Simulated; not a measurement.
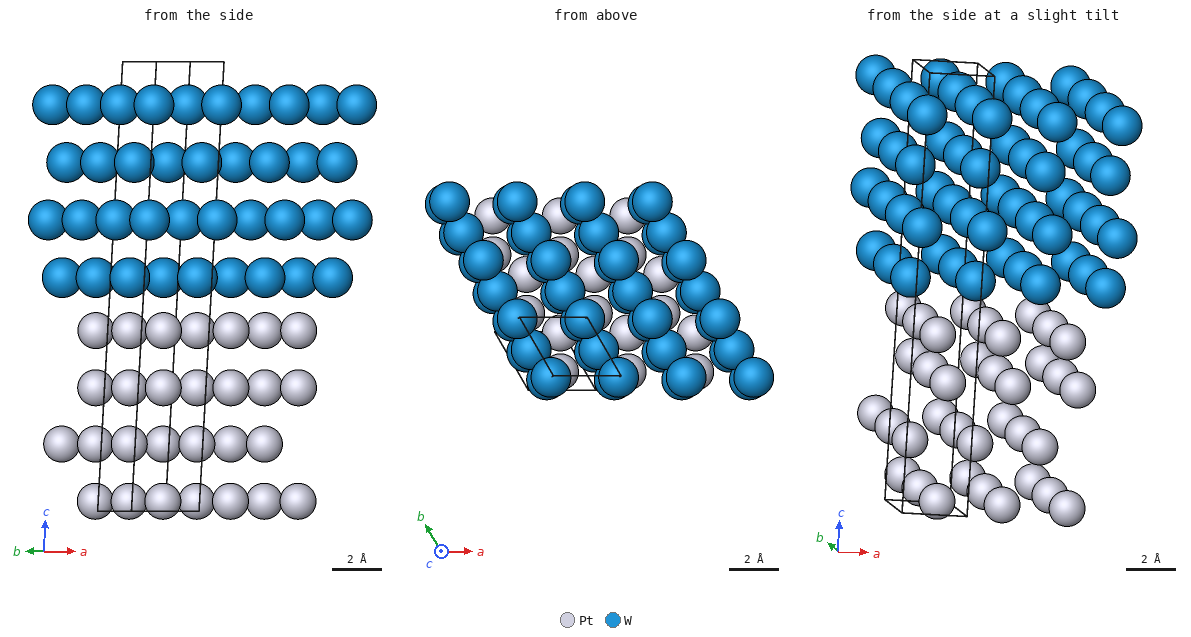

A spheres-only picture of a periodic stack of two materials, seen from the side, from above and from the side at a slight tilt; the box is the simulation cell in a reduced setting, and 3×3 cells are drawn in the plane (a layer on the cell's face shows at both ends).

Describe the two parts of the stack.

Pt (1 1 1) (Fm-3m, 4 atoms) and W (1 1 1) (Fm-3m, 4 atoms).

Give the in-plane cell and the period of the stack.

The in-plane vectors are 2.77 and 2.77 Å long, those of Pt, to which W is strained; the stack repeats after 18.4 Å.

The atoms and the stacking vector were relaxed with DFT PBEsol, scalar-relativistic, plane waves, PAW, the in-plane cell held. The two parents, named as they started, are listed structures, not always the stable forms, and thin layers can change their stacking on relaxation.

The PBEsol cell relaxation behind this (8 atoms in its input) took 7 min of wall time on one thread (processor not recorded). The program was a development build.
